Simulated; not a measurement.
Single-point calculation of MgPd2

The run: single-point calculation of MgPd2 (Pnma, 12 atoms in the cell). Method and program: DFT PBE, scalar-relativistic, plane waves, PAW, no spin polarisation.

The structure derives from a Materials Project entry. It belongs to a series of runs on one base structure; here: structure listed in a database for this formula (Pnma, No. 62).

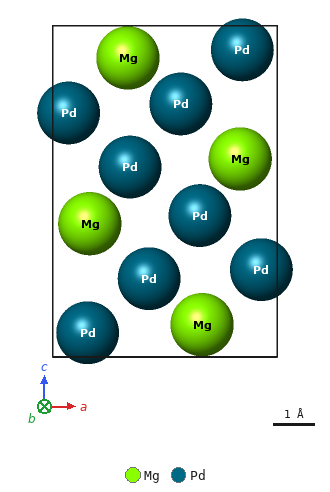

Fig. 1: The structure (spheres-only view of the cell of the calculation, along the b axis).

## Results in brief

```json
{"quantity": "outcome", "value": "converged"}
{"quantity": "space group (tolerance 0.01 Å)", "value": "Pnma (62)"}
{"quantity": "electrons treated", "value": "184"}
{"quantity": "free energy", "value": "−63485.1333 eV"}
{"quantity": "Fermi energy", "value": "15.458 eV"}
{"quantity": "gap on the k-point mesh", "value": "none (metallic)"}
{"quantity": "pressure", "value": "3.64 GPa"}
{"quantity": "largest force (length of the vector)", "value": "0.035 eV/Å"}
{"quantity": "hardware", "value": "1 thread of Intel Xeon @ 2.90GHz (Ice Lake), 192 GiB of memory available, shared host"}
{"quantity": "wall time", "value": "14 s"}
{"quantity": "peak memory", "value": "0.63 GiB"}
```

## Input file
```yaml
crystal:
  lattice:
    - [5.48632926, 0.0, 0.0]
    - [0.0, 4.13586205, 0.0]
    - [0.0, 0.0, 8.09777583]
  atoms:
    - { symbol: Mg, position: [0.16513063, 0.75, 0.40238397] }
    - { symbol: Mg, position: [0.83486937, 0.25, 0.59761603] }
    - { symbol: Mg, position: [0.66513063, 0.75, 0.09761603] }
    - { symbol: Mg, position: [0.33486937, 0.25, 0.90238397] }
    - { symbol: Pd, position: [0.15547315, 0.75, 0.07323814] }
    - { symbol: Pd, position: [0.84452685, 0.25, 0.92676186] }
    - { symbol: Pd, position: [0.65547315, 0.75, 0.42676186] }
    - { symbol: Pd, position: [0.34452685, 0.25, 0.57323814] }
    - { symbol: Pd, position: [0.07069308, 0.75, 0.736391] }
    - { symbol: Pd, position: [0.92930692, 0.25, 0.263609] }
    - { symbol: Pd, position: [0.57069308, 0.75, 0.763609] }
    - { symbol: Pd, position: [0.42930692, 0.25, 0.236391] }
basis:
  ecutwfc: 420
kpoints:
  mp_grid: { grid: [4, 4, 2] }
hamiltonian:
  xc: pbe
scf:
  occupations: { method: gaussian, width: 0.1 }
  lower_state_search: "off"
output:
  forces: true
  stress: true
  eigenvalues: true
```

Command:
```bash
dft run input.yaml --threads 1 --pin off --max-ram 2560MiB --backend cpu --events-out ev --progress --plain --runs-dir out
```

## The program's output
```
Engine: dft, x86_64-unknown-linux-gnu
Pseudopotentials: kind: paw
Pseudopotential: Mg, paw, valence charge 10, recommended cutoff 420 eV (normal), Mg.paw
Pseudopotential: Pd, paw, valence charge 18, recommended cutoff 420 eV (normal), Pd.paw
Functional definition: PBE
  parameter kappa = 0.804
  parameter beta = 0.06672455060314922
  exchange = pbe_x(kappa = kappa, mu = beta*pi^2/3)
  correlation = pbe_c(beta = beta)
Crystal: 12 atoms, lattice volume = 183.744 Å³
Basis set: ecut = 420 eV, 3617 PW (Γ), exchange–correlation on 80×60×120 points (8 copies of the dense FFT grid, shifted against one another)
Bands: 111, of which v1, the nominal top of the filled ones, is band 92 counted from 1 (91 counted from 0)
Symmetry: 8 space group operations
Space group: Pnma (ITA 62), of the structure as read, at distance tolerance 5.7e-5 Å
k-points: 18 of 32
Non-local potential: Mg, projectors of the file, l = 0: 3, l = 1: 2, l = 2: 1
Non-local potential: Pd, projectors of the file, l = 0: 2, l = 1: 2, l = 2: 2, l = 3: 1
PAW form: soft (Blöchl's): semilocal exchange-correlation on the pseudo side does not see the compensation charge
PAW one-centre angular grid: Mg, 110 points (default); XC on 64 Gauss nodes
PAW one-centre angular grid: Pd, 590 points (default); XC on 64 Gauss nodes
Initial density: superposition of atomic densities (neutral atoms: chi_scale 0, normalization atom), corrected by the library's trained network
Initial wavefunctions: pseudopotential atomic-orbital guess
Functional: x = pbe(κ = 0.804, μ = 0.2195149727645171), c = pbe(β = 0.06672455060314922)
SCF iter   1: F=—  HF=-63485.141461 eV  |F-HF|=—  |Δ(HF+E_count)|=         —  Δρ=5.44e-3  dr2=4.70e-2  ethr=1.77e-3  ⟨swp⟩=5.1  Hψ=7018  notcnv=0  defer=104
preconditioner: auto → Kerker (q_TF=auto, 2.729 Å⁻¹)  [metal: Δε(μ)=0.053 eV  Ē_g=8.126 eV  σ=0.100 eV  W_gap=0.29  n_scr=56 (ndim 8)  ℏωp=25.7 eV  f_vac=0.000  D(μ)=2.25/eV (n_scr^D=8)]
SCF iter   2: F=—  HF=-63485.135462 eV  |F-HF|=—  |Δ(HF+E_count)|=   6.00e-3  Δρ=2.55e-3  dr2=1.09e-2  ethr=2.55e-5  ⟨swp⟩=1.0  Hψ=2304  notcnv=0  defer=112
SCF iter   3: F=—  HF=-63485.133398 eV  |F-HF|=—  |Δ(HF+E_count)|=   2.06e-3  Δρ=4.89e-4  dr2=6.76e-4  ethr=5.93e-6  ⟨swp⟩=2.1  Hψ=2384  notcnv=0  defer=112
SCF iter   4: F=—  HF=-63485.133278 eV  |F-HF|=—  |Δ(HF+E_count)|=   1.21e-4  Δρ=1.35e-4  dr2=3.29e-5  ethr=3.67e-7  ⟨swp⟩=2.0  Hψ=2522  notcnv=0  defer=112
SCF iter   5: F=—  HF=-63485.133347 eV  |F-HF|=—  |Δ(HF+E_count)|=   6.92e-5  Δρ=2.86e-5  dr2=1.61e-6  ethr=1.79e-8  ⟨swp⟩=2.0  Hψ=2513  notcnv=0  defer=112
SCF iter   6: F=—  HF=-63485.133347 eV  |F-HF|=—  |Δ(HF+E_count)|=   6.22e-8  Δρ=8.60e-6  dr2=1.45e-7  ethr=8.74e-10  ⟨swp⟩=2.0  Hψ=2725  notcnv=0  defer=112
SCF iter   7: F=-63485.133347 eV  HF=-63485.133347 eV  |F-HF|=1.65e-8  |Δ(HF+E_count)|=   3.18e-8  Δρ=3.19e-6  dr2=2.55e-8  ethr=5.43e-11  ⟨swp⟩=8.7  Hψ=8380  notcnv=0
SCF 1 converged in 7 iterations: F = -63485.133347 eV  dr2 = 2.55e-8
  greatest PAW one-centre occupation: 1.000 electrons in one spin orbital (limit 2), on the Mg atom at site 3 (counted from 0), in its partial waves of l = 0
SCF converged after 7 iterations
Free energy (F): -63485.133347 eV
Harris-Foulkes:  -63485.133347 eV  (|F-HF|=1.65e-8)
Internal energy: -63485.121724 eV  (E = F + TS)
E sigma→0 (E₀):  -63485.127535 eV
Entropy (-TS):   -0.011623 eV (-0.969 meV/atom)
Fermi energy:    15.457912 eV
--- Per-component energies (eV) ---
  E_band       = -2692.467176
  E_kinetic    = 4434.456714
  E_local      = -21431.448966  (includes V_loc(G=0)·N_el)
  E_nonlocal   = 2118.471704
  E_hartree    = 8395.394054
  E_xc         = -1472.914675
  E_vxc        = -1852.480933  (∫ρ·V_xc dr)
  E_paw        = -31174.383128  (= ΣΔE_a)
  E_vpaw       = -2752.252451  (= ΣTr[D̂ρ^β])
  E_aug_tail   = 0.001518  (compensation charges beyond the density's cutoff)
  E_ewald      = -24354.698945
  E_smearing   = -0.011623  (= −TS)
  E_closure    = -0.000000  (closes the sum)
  Σ components = -63485.133347   (vs F -63485.133347, Δ=0.00e0)
--- Forces (eV/Å), atoms counted from 1 ---
  atom   1  Mg     0.01181601    -0.00000000     0.02776866
  atom   2  Mg    -0.01181601    -0.00000000    -0.02776866
  atom   3  Mg     0.01181601    -0.00000000    -0.02776866
  atom   4  Mg    -0.01181601    -0.00000000     0.02776866
  atom   5  Pd     0.02010437     0.00000000    -0.02907247
  atom   6  Pd    -0.02010437     0.00000000     0.02907247
  atom   7  Pd     0.02010437     0.00000000     0.02907247
  atom   8  Pd    -0.02010437     0.00000000    -0.02907247
  atom   9  Pd    -0.00617807     0.00000000    -0.03478115
  atom  10  Pd     0.00617807     0.00000000     0.03478115
  atom  11  Pd    -0.00617807     0.00000000     0.03478115
  atom  12  Pd     0.00617807     0.00000000    -0.03478115
  max |Σ_I F_I| component: 9.54e-18 eV/Å
--- Stress (GPa, compression-positive) ---
        3.611938       0.000000       0.000000
        0.000000       3.979722       0.000000
        0.000000       0.000000       3.324988
  P = ⅓ Tr σ = 3.6389 GPa (36.389 kbar)
--- Band table (eV; the first three rows and the last of 18) ---
  k-point 0: bands = ["-68.4056", "-68.4022", "-68.3950", "-68.3945", "-68.3425", "-68.3396", "-68.3246", "-68.3246", "-59.2227", "-59.2227", "-59.2217", "-59.2216", "-34.2415", "-34.2255", "-34.2178", "-34.1982", "-34.1978", "-34.1939", "-34.1853", "-34.1739", "-34.1595", "-34.1442", "-34.1378", "-34.1303", "-34.1210", "-34.0942", "-34.0819", "-34.0819", "-34.0737", "-34.0582", "-34.0571", "-34.0492", "-34.0379", "-34.0213", "-33.9461", "-33.9437", "-25.9894", "-25.9886", "-25.9852", "-25.9843", "-25.9798", "-25.9787", "-25.9780", "-25.9776", "-25.9758", "-25.9744", "-25.9743", "-25.9740", "8.2831", "10.3819", "10.5653", "10.8547", "11.2954", "11.4250", "11.5037", "11.5473", "11.6202", "11.6659", "11.6819", "11.6822", "11.6865", "11.9283", "11.9815", "11.9828", "12.2530", "12.2542", "12.4314", "12.5562", "12.7305", "13.1703", "13.2703", "13.2823", "13.4534", "13.4610", "13.4968", "13.7428", "13.8467", "13.8479", "14.0339", "14.0579", "14.0873", "14.2035", "14.2281", "14.2792", "14.4560", "14.4903", "14.6368", "14.9654", "14.9874", "15.1950", "15.2276", "15.8495", "16.6396", "16.6785", "17.0487", "17.5739", "18.2805", "18.7974", "19.3579", "20.9843", "21.0516", "21.8084", "22.1379", "22.8092", "23.8309", "24.0432", "24.5543", "24.7433", "24.8108", "25.0051", "25.0112"]
  k-point 1: bands = ["-68.4040", "-68.4040", "-68.3947", "-68.3947", "-68.3410", "-68.3410", "-68.3246", "-68.3246", "-59.2227", "-59.2227", "-59.2216", "-59.2216", "-34.2285", "-34.2285", "-34.2221", "-34.2221", "-34.1856", "-34.1856", "-34.1806", "-34.1806", "-34.1531", "-34.1531", "-34.1324", "-34.1324", "-34.1132", "-34.1132", "-34.0825", "-34.0825", "-34.0647", "-34.0647", "-34.0423", "-34.0423", "-34.0362", "-34.0362", "-33.9449", "-33.9449", "-25.9890", "-25.9890", "-25.9848", "-25.9848", "-25.9792", "-25.9792", "-25.9778", "-25.9778", "-25.9752", "-25.9752", "-25.9741", "-25.9741", "8.9242", "8.9242", "10.9399", "10.9399", "11.4349", "11.4349", "11.5171", "11.5171", "11.6556", "11.6556", "11.8669", "11.8669", "11.9405", "11.9405", "12.0780", "12.0780", "12.2532", "12.2532", "12.2829", "12.2829", "12.7227", "12.7227", "13.0368", "13.0368", "13.5540", "13.5540", "13.6826", "13.6826", "14.0227", "14.0227", "14.0555", "14.0555", "14.3507", "14.3507", "14.3533", "14.3533", "14.4755", "14.4755", "14.6442", "14.6442", "15.1436", "15.1436", "15.7266", "15.7266", "16.4669", "16.4669", "17.1410", "17.1410", "18.6358", "18.6358", "19.0414", "19.0414", "22.0986", "22.0986", "23.6645", "23.6645", "23.9421", "23.9421", "24.8144", "24.8144", "24.8357", "24.8357", "25.2193"]
  k-point 2: bands = ["-68.4032", "-68.4011", "-68.3956", "-68.3956", "-68.3429", "-68.3408", "-68.3246", "-68.3245", "-59.2226", "-59.2225", "-59.2218", "-59.2217", "-34.2360", "-34.2262", "-34.2218", "-34.2141", "-34.2081", "-34.1873", "-34.1823", "-34.1729", "-34.1719", "-34.1638", "-34.1367", "-34.1268", "-34.1111", "-34.1063", "-34.0701", "-34.0686", "-34.0658", "-34.0640", "-34.0503", "-34.0406", "-34.0359", "-34.0212", "-33.9483", "-33.9463", "-25.9891", "-25.9883", "-25.9862", "-25.9860", "-25.9790", "-25.9782", "-25.9781", "-25.9779", "-25.9753", "-25.9742", "-25.9741", "-25.9740", "8.8950", "10.5968", "10.6794", "10.9217", "11.0843", "11.3765", "11.5081", "11.5122", "11.5725", "11.7484", "12.0054", "12.0628", "12.1046", "12.1462", "12.1540", "12.1904", "12.2442", "12.5000", "12.5858", "12.8873", "13.0174", "13.0292", "13.1610", "13.2032", "13.2199", "13.3354", "13.5557", "13.5960", "13.6764", "13.8075", "13.8719", "13.9726", "13.9965", "14.0480", "14.2226", "14.4043", "14.4415", "14.5331", "14.5606", "14.6151", "14.7275", "14.8442", "14.9594", "15.0522", "16.0820", "16.5622", "17.8061", "17.8128", "18.1331", "18.3407", "19.1562", "19.1742", "20.8574", "21.6711", "21.7291", "21.8256", "22.7205", "23.0331", "23.2001", "23.7418", "24.4987", "24.9164", "25.0194"]
  k-point 17: bands = ["-68.3984", "-68.3984", "-68.3984", "-68.3984", "-68.3337", "-68.3337", "-68.3337", "-68.3337", "-59.2222", "-59.2222", "-59.2222", "-59.2222", "-34.2206", "-34.2206", "-34.2206", "-34.2206", "-34.1869", "-34.1869", "-34.1869", "-34.1869", "-34.1266", "-34.1266", "-34.1266", "-34.1266", "-34.0968", "-34.0968", "-34.0968", "-34.0968", "-34.0587", "-34.0587", "-34.0587", "-34.0587", "-34.0059", "-34.0059", "-34.0059", "-34.0059", "-25.9886", "-25.9886", "-25.9886", "-25.9886", "-25.9780", "-25.9780", "-25.9780", "-25.9780", "-25.9745", "-25.9745", "-25.9745", "-25.9745", "11.1711", "11.1711", "11.1711", "11.1711", "11.4512", "11.4512", "11.4512", "11.4512", "12.1074", "12.1074", "12.1074", "12.1074", "12.3115", "12.3115", "12.3115", "12.3115", "12.6149", "12.6149", "12.6149", "12.6149", "12.7515", "12.7515", "12.7515", "12.7515", "13.1630", "13.1630", "13.1630", "13.1630", "13.7133", "13.7133", "13.7133", "13.7133", "13.8498", "13.8498", "13.8498", "13.8498", "14.3161", "14.3161", "14.3161", "14.3161", "14.5866", "14.5866", "14.5866", "14.5866", "16.0726", "16.0726", "16.0726", "16.0726", "18.7117", "18.7117", "18.7117", "18.7117", "20.8617", "20.8617", "20.8617", "20.8617", "24.7777", "24.7777", "24.7777", "24.7777", "25.2439", "25.2439", "25.2439"]
```

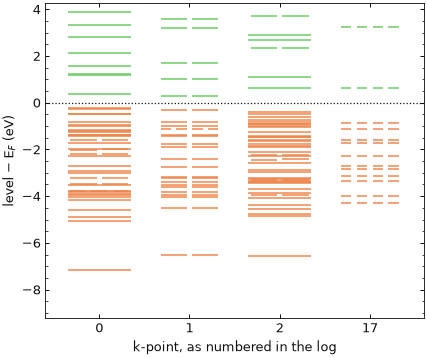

Fig. 2: Kohn–Sham levels near the Fermi level (dotted) at the few k-points that the log prints; levels within 0.02 eV of each other stand side by side. The system is metallic on the full mesh.
